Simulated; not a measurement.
# Sr_Zn (+1) in a 54-atom cell of ZnS (F-43m)

How does the lattice of ZnS (F-43m) respond to Sr_Zn at charge +1, and which states lie at the filling edge? The model is a cell of 54 host atoms with 1 Zn taken out and 1 Sr put in.

Method: plane-wave PAW DFT, r2SCAN; relaxation and single points of a defect supercell at fixed charge in a uniform background.

## (1) Starting point

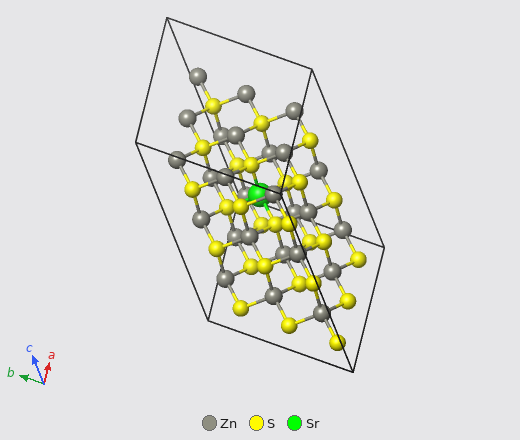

The starting structure, seen from a free direction (zinc grey, sulfur yellow, strontium green).

The cell holds 54 atoms: 26 Zn, 27 S and 1 Sr. Its edges and angles: a = 11.435 Å, b = 11.435 Å, c = 11.435 Å, α = 60.0°, β = 60.0°, γ = 60.0°. It derives from ZnS (space group F-43m). Nearest the centre at fractional (0.667, 0.333, 0.667): Sr47 at 0.00 Å, S22 at 2.33 Å, S40 at 2.33 Å, S24 at 2.33 Å, S28 at 2.33 Å, Zn43 at 3.81 Å, Zn35 at 3.81 Å, Zn11 at 3.81 Å. The cell carries charge +1.

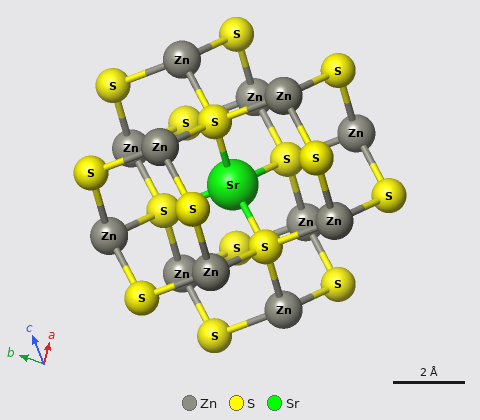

The atoms within 5 Å of the centre.

The host's dielectric constants go in as inputs: 6.09 for the electrons alone, 9.21 with the ions, computed on the host (DFPT, PBEsol, on the r2SCAN cell), and a cell off the functional's own equilibrium shifts the ionic part.

The cell's shortest repeat is 11.4 Å.

The total moment is held at 1 μB.

## (2) Relaxing the atoms, r2SCAN

Each atom starts 0.05 Å or so off its site in a random direction: a symmetric start keeps its symmetry, and would miss off-centre moves and Jahn–Teller distortions. Forces are taken at one point at (¼, ¼, ¼). The cell holds 1 electron fewer than the neutral one, with a uniform background that keeps it neutral on the whole. The electron count is odd, so at least one spin is unpaired; this run locks the moment at 1 μB.

qp1_M1.relax/input.yaml

```yaml
crystal:
  lattice:
    - [0.0, 8.08548368, 8.08548368]
    - [8.08548368, 0.0, 8.08548368]
    - [8.08548368, 8.08548368, 0.0]
  atoms:
    - { symbol: Zn, position: [0.0, 0.0, 0.0] }
    - { symbol: S, position: [0.25, 0.25, 0.25] }
    - { symbol: Zn, position: [0.0, 0.0, 0.33333333] }
    - { symbol: S, position: [0.25, 0.25, 0.58333333] }
    - { symbol: Zn, position: [0.0, 0.0, 0.66666667] }
    - { symbol: S, position: [0.25, 0.25, 0.91666667] }
    - { symbol: Zn, position: [0.0, 0.33333333, 0.0] }
    - { symbol: S, position: [0.25, 0.58333333, 0.25] }
    - { symbol: Zn, position: [0.0, 0.33333333, 0.33333333] }
    - { symbol: S, position: [0.25, 0.58333333, 0.58333333] }
    - { symbol: Zn, position: [0.0, 0.33333333, 0.66666667] }
    - { symbol: S, position: [0.25, 0.58333333, 0.91666667] }
    - { symbol: Zn, position: [0.0, 0.66666667, 0.0] }
    - { symbol: S, position: [0.25, 0.91666667, 0.25] }
    - { symbol: Zn, position: [0.0, 0.66666667, 0.33333333] }
    - { symbol: S, position: [0.25, 0.91666667, 0.58333333] }
    - { symbol: Zn, position: [0.0, 0.66666667, 0.66666667] }
    - { symbol: S, position: [0.25, 0.91666667, 0.91666667] }
    - { symbol: Zn, position: [0.33333333, 0.0, 0.0] }
    - { symbol: S, position: [0.58333333, 0.25, 0.25] }
    - { symbol: Zn, position: [0.33333333, 0.0, 0.33333333] }
    - { symbol: S, position: [0.58333333, 0.25, 0.58333333] }
    - { symbol: Zn, position: [0.33333333, 0.0, 0.66666667] }
    - { symbol: S, position: [0.58333333, 0.25, 0.91666667] }
    - { symbol: Zn, position: [0.33333333, 0.33333333, 0.0] }
    - { symbol: S, position: [0.58333333, 0.58333333, 0.25] }
    - { symbol: Zn, position: [0.33333333, 0.33333333, 0.33333333] }
    - { symbol: S, position: [0.58333333, 0.58333333, 0.58333333] }
    - { symbol: Zn, position: [0.33333333, 0.33333333, 0.66666667] }
    - { symbol: S, position: [0.58333333, 0.58333333, 0.91666667] }
    - { symbol: Zn, position: [0.33333333, 0.66666667, 0.0] }
    - { symbol: S, position: [0.58333333, 0.91666667, 0.25] }
    - { symbol: Zn, position: [0.33333333, 0.66666667, 0.33333333] }
    - { symbol: S, position: [0.58333333, 0.91666667, 0.58333333] }
    - { symbol: Zn, position: [0.33333333, 0.66666667, 0.66666667] }
    - { symbol: S, position: [0.58333333, 0.91666667, 0.91666667] }
    - { symbol: Zn, position: [0.66666667, 0.0, 0.0] }
    - { symbol: S, position: [0.91666667, 0.25, 0.25] }
    - { symbol: Zn, position: [0.66666667, 0.0, 0.33333333] }
    - { symbol: S, position: [0.91666667, 0.25, 0.58333333] }
    - { symbol: Zn, position: [0.66666667, 0.0, 0.66666667] }
    - { symbol: S, position: [0.91666667, 0.25, 0.91666667] }
    - { symbol: Zn, position: [0.66666667, 0.33333333, 0.0] }
    - { symbol: S, position: [0.91666667, 0.58333333, 0.25] }
    - { symbol: Zn, position: [0.66666667, 0.33333333, 0.33333333] }
    - { symbol: S, position: [0.91666667, 0.58333333, 0.58333333] }
    - { symbol: Sr, position: [0.66666667, 0.33333333, 0.66666667] }
    - { symbol: S, position: [0.91666667, 0.58333333, 0.91666667] }
    - { symbol: Zn, position: [0.66666667, 0.66666667, 0.0] }
    - { symbol: S, position: [0.91666667, 0.91666667, 0.25] }
    - { symbol: Zn, position: [0.66666667, 0.66666667, 0.33333333] }
    - { symbol: S, position: [0.91666667, 0.91666667, 0.58333333] }
    - { symbol: Zn, position: [0.66666667, 0.66666667, 0.66666667] }
    - { symbol: S, position: [0.91666667, 0.91666667, 0.91666667] }
  host:
    repeats: [3, 3, 3]
    atoms:
      - { symbol: Zn, position: [0.0, 0.0, 0.0] }
      - { symbol: S, position: [0.75, 0.75, 0.75] }
total_charge: 1
basis:
  ecutwfc: 500
  xc_grid: 2
hamiltonian:
  xc: r2scan
  pseudopotentials: { kind: paw, paw: { folder: soft_1 } }
kpoints:
  mp_grid: { grid: [1, 1, 1], shift: [0.25, 0.25, 0.25] }
magnetization:
  spin_polarized: true
  initial_magnetization: 1
  spin_locking: { lock_magnetization: hard }
scf:
  occupations: { method: fixed }
  max_iter: 80
output:
  forces: true
  charged_corrections:
    epsilon: 6.09
    static_epsilon: 9.21
    defect_position: [0.666667, 0.333333, 0.666667]
relax:
  f_tol: 0.02
  max_steps: 80
  random_displacement: { amplitude: 0.05, seed: 5120 }
checkpoint:
  write: "../qp1_M1.relax.run"
  compress: false
  write_wavefunctions: true
  write_every: 100000
```

Command:

```console
$ dft run input.yaml --threads 4 --pin off --max-ram 15073MiB --backend cpu --events-out ev --progress --plain --runs-dir out
```

Numbers of over 12 decimals in the logs are rounded to 6 here.

Output:

```text
[... repeated set-up lines and file paths are left out, and long positions are rounded to six places ...]
Warning: This run holds its total moment fixed (magnetization.spin_locking.lock_magnetization: hard) and mixes its density by anderson or broyden (scf.mixing.algorithm, typed or taken by auto). [...]
Engine: dft, aarch64-unknown-linux-gnu
Pseudopotentials: kind: paw
Pseudopotential: Zn, paw, valence charge 12, recommended cutoff 500 eV (meta_gga), soft_1/Zn.paw
Pseudopotential: S, paw, valence charge 6, recommended cutoff 500 eV (meta_gga), soft_1/S.paw
Pseudopotential: Sr, paw, valence charge 10, recommended cutoff 500 eV (meta_gga), soft_1/Sr.paw
Functional definition: r2SCAN
  parameter k0 = 0.174
  parameter k1 = 0.065
  parameter a1 = 4.9479
  exchange = r2scan_x(k0 = k0, k1 = k1, a1 = a1)
  correlation = r2scan_c
Crystal: 54 atoms, lattice volume = 1057.178 Å³
Basis set: ecut = 500 eV, 26813 PW (Γ), exchange–correlation on 180×180×180 points (8 copies of the dense FFT grid, shifted against one another)
Bands: 296, of which v1, the nominal top of the filled ones, is band 242 counted from 1 (241 counted from 0)
Symmetry: 1 space group operations
k-points: 1
Non-local potential: Zn, projectors of the file, l = 0: 2, l = 1: 2, l = 2: 3, l = 3: 1
Non-local potential: S, projectors of the file, l = 0: 2, l = 1: 2, l = 2: 1
Non-local potential: Sr, projectors of the file, l = 0: 3, l = 1: 2, l = 2: 2
PAW form: soft (Blöchl's): semilocal exchange-correlation on the pseudo side does not see the compensation charge
PAW frozen core: Zn, regenerated for the run's functional (the file was generated under x = pbe(κ = 0.804, μ = 0.219515), c = pbe(β = 0.066725))
PAW frozen core: S, regenerated for the run's functional (the file was generated under x = pbe(κ = 0.804, μ = 0.219515), c = pbe(β = 0.066725))
PAW frozen core: Sr, regenerated for the run's functional (the file was generated under x = pbe(κ = 0.804, μ = 0.219515), c = pbe(β = 0.066725))
PAW one-centre angular grid: Zn, 590 points (default); XC on 160 Gauss nodes
PAW one-centre angular grid: S, 302 points (default); XC on 160 Gauss nodes
PAW one-centre angular grid: Sr, 302 points (default); XC on 160 Gauss nodes
Initial density: superposition of atomic densities (chi_scale 0.1, normalization cell, long waves kept (reshape's long-wave potential 0.11 eV rms))
Starting moments: Σ|m| = 1 μB on 54 of 54 sites
Initial wavefunctions: pseudopotential atomic-orbital guess
Functional: x = r2scan, c = r2scan; τ floored in thin density (d = 2e-4 eV/Å³)
SCF iter   1: F=—  HF=-114540.446566 eV  |F-HF|=—  |Δ(HF+E_count)|=         —  Δρ=3.13e-2 (↑2.99e-2 ↓3.13e-2)  dr2=3.67e1  dr2_τ=2.26e-1  dr2_m=2.13e-2  M=1.000 μB ∫|m|=1.031 μB  β_m=1.20  ethr=3.10e-3  ⟨swp⟩=7.0  Hψ=2224  notcnv=0  defer=102
preconditioner: auto → Resta (q_TF=auto, 2.394 Å⁻¹)  ε∞=5.4  [insulator: Δε(μ)=0.033 eV  Ē_g=11.913 eV  n_scr=258 (ndim 8)  ℏωp=25.0 eV  f_vac=0.000  ε∞_Penn≈5.4]
spin=Collinear: Resta preconditioning applied to the charge; magnetization (m = ρ↑ − ρ↓) channel mixes plain (no charge-response kernel on spin).
SCF iter   2: F=—  HF=-114535.263125 eV  |F-HF|=—  |Δ(HF+E_count)|=    5.18e0  Δρ=1.75e-2 (↑1.75e-2 ↓1.71e-2)  dr2=1.53e1  dr2_τ=1.67e-2  dr2_m=9.91e-4  M=1.000 μB ∫|m|=1.173 μB  β_m=1.20  ethr=3.10e-3  ⟨swp⟩=3.5  Hψ=1037  notcnv=0  defer=104  κ⁻¹=1.0e0(r=1)
SCF iter   3: F=—  HF=-114533.039923 eV  |F-HF|=—  |Δ(HF+E_count)|=    2.22e0  Δρ=5.64e-3 (↑5.64e-3 ↓5.62e-3)  dr2=1.96e0  dr2_τ=4.48e-3  dr2_m=2.32e-3  M=1.000 μB ∫|m|=1.223 μB  β_m=1.20  ethr=3.10e-3  ⟨swp⟩=3.5  Hψ=1317  notcnv=0  defer=105  κ⁻¹=3.8e-2(r=2)
SCF iter   4: F=—  HF=-114532.822854 eV  |F-HF|=—  |Δ(HF+E_count)|=   2.17e-1  Δρ=3.10e-3 (↑2.85e-3 ↓3.10e-3)  dr2=4.07e-1  dr2_τ=1.75e-3  dr2_m=1.25e-3  M=1.000 μB ∫|m|=1.210 μB  β_m=1.20  ethr=4.07e-4  ⟨swp⟩=3.5  Hψ=1395  notcnv=0  defer=104  κ⁻¹=7.9e-3(r=3)
SCF iter   5: F=—  HF=-114532.853244 eV  |F-HF|=—  |Δ(HF+E_count)|=   3.04e-2  Δρ=1.67e-3 (↑1.67e-3 ↓1.54e-3)  dr2=1.27e-1  dr2_τ=4.58e-4  dr2_m=6.23e-4  M=1.000 μB ∫|m|=1.207 μB  β_m=1.20  ethr=8.43e-5  ⟨swp⟩=3.0  Hψ=978  notcnv=0  defer=105  κ⁻¹=3.4e-3(r=4)
SCF iter   6: F=—  HF=-114532.862835 eV  |F-HF|=—  |Δ(HF+E_count)|=   9.59e-3  Δρ=7.30e-4 (↑6.30e-4 ↓7.30e-4)  dr2=1.66e-2  dr2_τ=7.90e-5  dr2_m=1.50e-4  M=1.000 μB ∫|m|=1.195 μB  β_m=1.20  ethr=2.63e-5  ⟨swp⟩=3.5  Hψ=983  notcnv=0  defer=105  κ⁻¹=4.1e-4(r=5)
SCF iter   7: F=—  HF=-114532.863217 eV  |F-HF|=—  |Δ(HF+E_count)|=   3.82e-4  Δρ=4.79e-4 (↑4.79e-4 ↓4.49e-4)  dr2=6.77e-3  dr2_τ=3.96e-5  dr2_m=3.15e-5  M=1.000 μB ∫|m|=1.194 μB  β_m=1.20  ethr=3.44e-6  ⟨swp⟩=2.0  Hψ=493  notcnv=0  defer=105  κ⁻¹=1.5e-4(r=6)
SCF iter   8: F=—  HF=-114532.865256 eV  |F-HF|=—  |Δ(HF+E_count)|=   2.04e-3  Δρ=1.78e-4 (↑1.78e-4 ↓1.77e-4)  dr2=1.20e-3  dr2_τ=6.72e-6  dr2_m=2.22e-5  M=1.000 μB ∫|m|=1.195 μB  β_m=1.20  ethr=1.40e-6  ⟨swp⟩=3.0  Hψ=1079  notcnv=0  defer=105  κ⁻¹=1.7e-5(r=7)
SCF iter   9: F=—  HF=-114532.866058 eV  |F-HF|=—  |Δ(HF+E_count)|=   8.02e-4  Δρ=1.61e-4 (↑1.11e-4 ↓1.61e-4)  dr2=5.76e-4  dr2_τ=2.66e-6  dr2_m=2.44e-5  M=1.000 μB ∫|m|=1.195 μB  β_m=1.20  ethr=2.49e-7  ⟨swp⟩=2.5  Hψ=1019  notcnv=0  defer=105  κ⁻¹=6.6e-6(r=8)
SCF iter  10: F=—  HF=-114532.866283 eV  |F-HF|=—  |Δ(HF+E_count)|=   2.25e-4  Δρ=1.54e-4 (↑9.19e-5 ↓1.54e-4)  dr2=4.90e-4  dr2_τ=1.20e-6  dr2_m=1.54e-5  M=1.000 μB ∫|m|=1.196 μB  β_m=1.20  ethr=1.19e-7  ⟨swp⟩=2.0  Hψ=965  notcnv=0  defer=105  κ⁻¹=1.2e-6(r=8)
SCF iter  11: F=—  HF=-114532.866265 eV  |F-HF|=—  |Δ(HF+E_count)|=   1.83e-5  Δρ=8.77e-5 (↑7.59e-5 ↓8.77e-5)  dr2=2.51e-4  dr2_τ=6.62e-7  dr2_m=1.54e-6  M=1.000 μB ∫|m|=1.196 μB  β_m=1.20  ethr=1.01e-7  ⟨swp⟩=2.0  Hψ=966  notcnv=0  defer=105  κ⁻¹=6.6e-6(r=8)
SCF iter  12: F=—  HF=-114532.866174 eV  |F-HF|=—  |Δ(HF+E_count)|=   9.08e-5  Δρ=8.86e-5 (↑4.14e-5 ↓8.86e-5)  dr2=5.86e-5  dr2_τ=6.24e-7  dr2_m=2.63e-5  M=1.000 μB ∫|m|=1.198 μB  β_m=1.20  ethr=5.19e-8  ⟨swp⟩=2.0  Hψ=969  notcnv=0  defer=105  κ⁻¹=5.9e-5(r=8)
SCF iter  13: F=—  HF=-114532.866274 eV  |F-HF|=—  |Δ(HF+E_count)|=   9.96e-5  Δρ=5.46e-5 (↑1.20e-5 ↓5.46e-5)  dr2=2.35e-5  dr2_τ=1.84e-7  dr2_m=7.98e-6  M=1.000 μB ∫|m|=1.196 μB  β_m=1.20  ethr=1.21e-8  ⟨swp⟩=2.5  Hψ=1202  notcnv=0  defer=105  κ⁻¹=3.8e-5(r=8)
SCF iter  14: F=—  HF=-114532.866287 eV  |F-HF|=—  |Δ(HF+E_count)|=   1.37e-5  Δρ=4.59e-5 (↑1.05e-5 ↓4.59e-5)  dr2=1.86e-5  dr2_τ=1.07e-7  dr2_m=5.06e-6  M=1.000 μB ∫|m|=1.196 μB  β_m=1.20  ethr=2.07e-9  ⟨swp⟩=4.0  Hψ=1733  notcnv=0  κ⁻¹=8.8e-5(r=8)
[...]
SCF iter   6: F=—  HF=-114536.903445 eV  |F-HF|=—  |Δ(HF+E_count)|=   1.55e-5  Δρ=3.59e-5 (↑2.15e-5 ↓3.59e-5)  dr2=5.23e-5  dr2_τ=5.27e-7  dr2_m=2.38e-6  M=1.000 μB ∫|m|=1.194 μB  β_m=1.20  ethr=6.45e-8  ⟨swp⟩=2.0  Hψ=975  notcnv=0  defer=100  κ⁻¹=1.3e-4(r=5)
SCF iter   7: F=—  HF=-114536.904099 eV  |F-HF|=—  |Δ(HF+E_count)|=   6.54e-4  Δρ=2.16e-5 (↑1.81e-5 ↓2.16e-5)  dr2=2.29e-5  dr2_τ=1.59e-7  dr2_m=5.04e-7  M=1.000 μB ∫|m|=1.193 μB  β_m=1.20  ethr=1.08e-8  ⟨swp⟩=2.0  Hψ=950  notcnv=0  defer=100  κ⁻¹=1.2e-4(r=6)
SCF iter   8: F=—  HF=-114536.904100 eV  |F-HF|=—  |Δ(HF+E_count)|=   6.75e-7  Δρ=8.26e-6 (↑7.37e-6 ↓8.26e-6)  dr2=2.23e-6  dr2_τ=2.53e-8  dr2_m=5.77e-8  M=1.000 μB ∫|m|=1.193 μB  β_m=1.20  ethr=4.74e-9  ⟨swp⟩=2.0  Hψ=975  notcnv=0  defer=100  κ⁻¹=2.4e-5(r=7)
SCF iter   9: F=—  HF=-114536.904100 eV  |F-HF|=—  |Δ(HF+E_count)|=   4.28e-7  Δρ=5.61e-6 (↑5.24e-6 ↓5.61e-6)  dr2=9.70e-7  dr2_τ=8.80e-9  dr2_m=9.85e-9  M=1.000 μB ∫|m|=1.193 μB  β_m=1.20  ethr=4.62e-10  ⟨swp⟩=2.0  Hψ=975  notcnv=0  defer=100  κ⁻¹=7.4e-6(r=8)
SCF iter  10: F=—  HF=-114536.904101 eV  |F-HF|=—  |Δ(HF+E_count)|=   3.65e-7  Δρ=2.00e-6 (↑2.00e-6 ↓1.92e-6)  dr2=1.37e-7  dr2_τ=1.35e-9  dr2_m=4.02e-9  M=1.000 μB ∫|m|=1.193 μB  β_m=1.20  ethr=2.01e-10  ⟨swp⟩=2.0  Hψ=975  notcnv=0  defer=100  κ⁻¹=1.1e-5(r=8)
SCF iter  11: F=-114536.904101 eV  HF=-114536.904101 eV  |F-HF|=4.70e-9  |Δ(HF+E_count)|=   7.65e-8  Δρ=1.18e-6 (↑1.07e-6 ↓1.18e-6)  dr2=6.55e-8  dr2_τ=3.44e-10  dr2_m=3.80e-10  M=1.000 μB ∫|m|=1.193 μB  ethr=2.07e-11  ⟨swp⟩=4.0  Hψ=2019  notcnv=0
SCF 19 converged in 11 iterations: F = -114536.904101 eV  dr2 = 6.55e-8
relax step  19: F+E_penalty+E_count = -114536.90410062 eV  Δ(F+E_penalty+E_count) = -5.793e-4 eV  max|allowed force component| = 1.694e-2 eV/Å  Δτ_max = 0.0452 Å  (11 SCF iters, accepted)
NSCF: frozen V_eff on 1 k-points
the band table was solved once a step of the walk had ended and its energy, with any forces and stress, was formed, with the checks that follow a solve (2657 applications of the Hamiltonian). They found nothing against the state; [...]
iter 1 solved again at ethr=1.36e-11 eV; its pass at ethr=3.10e-3 eV (dr2=6.57e-8 eV) is discarded
SCF iter   1: F=—  HF=-114536.904101 eV  |F-HF|=—  |Δ(HF+E_count)|=         —  Δρ=1.18e-6 (↑1.07e-6 ↓1.18e-6)  dr2=6.55e-8  dr2_τ=3.44e-10  dr2_m=3.80e-10  M=1.000 μB ∫|m|=1.193 μB  β_m=1.20  ethr=1.36e-11  ⟨swp⟩=1.0  Hψ=1648  notcnv=0
SCF iter   2: F=-114536.904101 eV  HF=-114536.904101 eV  |F-HF|=5.85e-9  |Δ(HF+E_count)|=   6.87e-9  Δρ=8.55e-7 (↑8.55e-7 ↓8.55e-7)  dr2=3.96e-8  dr2_τ=1.74e-10  dr2_m=1.56e-11  M=1.000 μB ∫|m|=1.193 μB  ethr=1.36e-11  ⟨swp⟩=3.0  Hψ=1533  notcnv=0
SCF 20 converged in 2 iterations: F = -114536.904101 eV  dr2 = 3.96e-8
NSCF: frozen V_eff on 1 k-points
the band table was solved once a step of the walk had ended and its energy, with any forces and stress, was formed, with the checks that follow a solve (1855 applications of the Hamiltonian). They found nothing against the state; [...]
SCF converged after 2 iterations
Stability not checked: this state was not tested for a lower state beside it, because the mixer in use, unlike msr1, does not test its closes by its own steps (another_mixer; see scf.mixing.algorithm and scf.lower_state_search)
Magnetization: 1.0000 μB (242.0000 up, 241.0000 down)
Absolute magnetization: 1.1964 μB (∫|ρ↑−ρ↓|, with the PAW one-centre terms)
Spin contamination: 0.0025 ħ² per cell (⟨S²⟩ above its minimum at these occupations)
Per-site moments (μB) at R_I (Å): [(0.00145259, 0.961238), (0.155588, 0.966192), (0.000864052, 0.960798), [... 51 left out ...]
Free energy (F): -114536.904101 eV
Harris-Foulkes:  -114536.904101 eV  (|F-HF|=5.85e-9)
Internal energy: -114536.904101 eV  (E = F + TS)
E sigma→0 (E₀):  -114536.904101 eV
Fermi energy:    5.732399 (↑ 5.721336, ↓ 5.732399) eV
--- Per-component energies (eV) ---
  E_band       = -72.198038
  E_kinetic    = 6896.005573
  E_local      = -59969.971107  (includes V_loc(G=0)·N_el)
  E_nonlocal   = 22640.110240
  E_hartree    = 22867.886064
  E_xc         = -4249.475480
  E_vxc        = -3908.500957  (∫ρ·V_xc dr)
  E_paw        = -69193.306204  (= ΣΔE_a)
  E_vpaw       = -11655.662468  (= ΣTr[D̂ρ^β])
  E_aug_tail   = 0.001853  (compensation charges beyond the density's cutoff)
  E_vtau       = 190.052135  (kinetic-family band-sum trace: ∫τ·v_τ [+ j·A + Jᵃ·Aᵃ] dr)
  E_ewald      = -33520.297263
  E_core_change = -7.857776  (= ΣΔE_core)
  E_smearing   = -0.000000  (= −TS)
  E_closure    = 0.000000  (closes the sum)
  E_deformation_potential = 12.203729  (in the stress; not in F)
  Σ components = -114536.904101   (vs F -114536.904101, Δ=0.00e0)
--- Forces (eV/Å), atoms counted from 1 ---
  atom   1  Zn    -0.00529503     0.00255031    -0.00181907
  atom   2  S      0.00837760    -0.00197383    -0.00589249
  [... 8 atoms left out ...]
  atom  11  Zn    -0.00573268     0.00010321     0.00683097
  [... 10 atoms left out ...]
  atom  22  S      0.00357507    -0.00450102     0.00074828
  [... 1 atom left out ...]
  atom  24  S      0.00105295     0.00058409    -0.00097868
  atom  25  Zn    -0.00682805    -0.00637274     0.00157779
  [... 2 atoms left out ...]
  atom  28  S      0.00634716    -0.01190163     0.00482281
  [... 6 atoms left out ...]
  atom  35  Zn    -0.00148970    -0.00030247     0.00503860
  [... 4 atoms left out ...]
  atom  40  S     -0.00298336    -0.00113654    -0.00339970
  [... 2 atoms left out ...]
  atom  43  Zn     0.00515852     0.00447348    -0.00043053
  [... 3 atoms left out ...]
  atom  47  Sr    -0.01091402    -0.00558836    -0.00015758
  [... 5 atoms left out ...]
  atom  53  Zn    -0.00033911    -0.00394701     0.00372122
  [... 1 atom left out ...]
  max |Σ_I F_I| component: 6.55e-4 eV/Å
--- Charged-cell corrections in eV (Makov–Payne, q = +1.000 e, ε = 9.210) ---
  F (periodic)     = -114536.904101  (uncorrected; the corrections below are reported, never added to it)
  E_corr1          = +0.221642  (monopole, q²α_M/2εL)
  F Makov-Payne    = -114536.682458  (F + E_corr1; no measured alignment; for a localised charge, not one spread in a band: unchecked)
  no potential alignment in this run, which stands beside a crystal: run the host's input off dft write-host-input, and read the two finished runs by dft place-levels (neither reads a slab, a wire or a sheet, whose cell leaves a vacuum)
--- Band table (eV) ---
  k-point 0 ↑: bands = ["-29.1108", "-10.8306", "-10.7285", "-10.6989", [... 288 left out ...] "12.9866", "13.0025", "13.0417", "13.0656"]
  k-point 0 ↓: bands = ["-29.0923", "-10.7837", "-10.7096", "-10.6852", [... 288 left out ...] "12.9947", "13.0221", "13.0650", "13.0732"]
--- Relaxed structure (19 steps of the walk, 17 accepted, 0 SCFs on fresh bases) ---
  F+E_penalty+E_count = -114536.90410062 eV   max|allowed force component| = 1.694e-2 eV/Å
  atoms:
    - { symbol: Zn, position: [-0.004075, 0.002868, -0.004604] }
    - { symbol: S, position: [0.251987, 0.249099, 0.251153] }
    [... 8 atoms left out ...]
    - { symbol: Zn, position: [0.018126, 0.336522, 0.656311] }
    [... 10 atoms left out ...]
    - { symbol: S, position: [0.586441, 0.248416, 0.585834] }
    [... 1 atom left out ...]
    - { symbol: S, position: [0.546711, 0.233551, 0.986777] }
    - { symbol: Zn, position: [0.310863, 0.343486, 0.000728] }
    [... 2 atoms left out ...]
    - { symbol: S, position: [0.579089, 0.598034, 0.578551] }
    [... 6 atoms left out ...]
    - { symbol: Zn, position: [0.334223, 0.664318, 0.664203] }
    [... 4 atoms left out ...]
    - { symbol: S, position: [0.987553, 0.233535, 0.546135] }
    [... 2 atoms left out ...]
    - { symbol: Zn, position: [0.656815, 0.336556, 0.017369] }
    [... 3 atoms left out ...]
    - { symbol: Sr, position: [0.705087, 0.309463, 0.704455] }
    [... 5 atoms left out ...]
    - { symbol: Zn, position: [0.665037, 0.671896, 0.664508] }
    [... 1 atom left out ...]
```

Elapsed: 27 min, on 4 threads of Arm Neoverse V1, shared host; peak memory 4.9 GiB; 1.8 h of CPU time.

(Part 1 of 2 ends here.)

[Logs are printed without paths, hosts, clocks, repeated set-up lines and the standing remarks that a program may print on its own settings, such as how far it seeks lower states.]

[Hosts, paths, dates, database ids (printed as entryN), source tags and the programs' standing remarks are cut or masked in the printed files.]

[A defect's name tells the site on which it was built; relaxed atoms can leave that site.]

[For some hosts the program warned that the k-mesh of the response run may be too coarse for force constants and the static dielectric constant; such warnings are not shown here.]
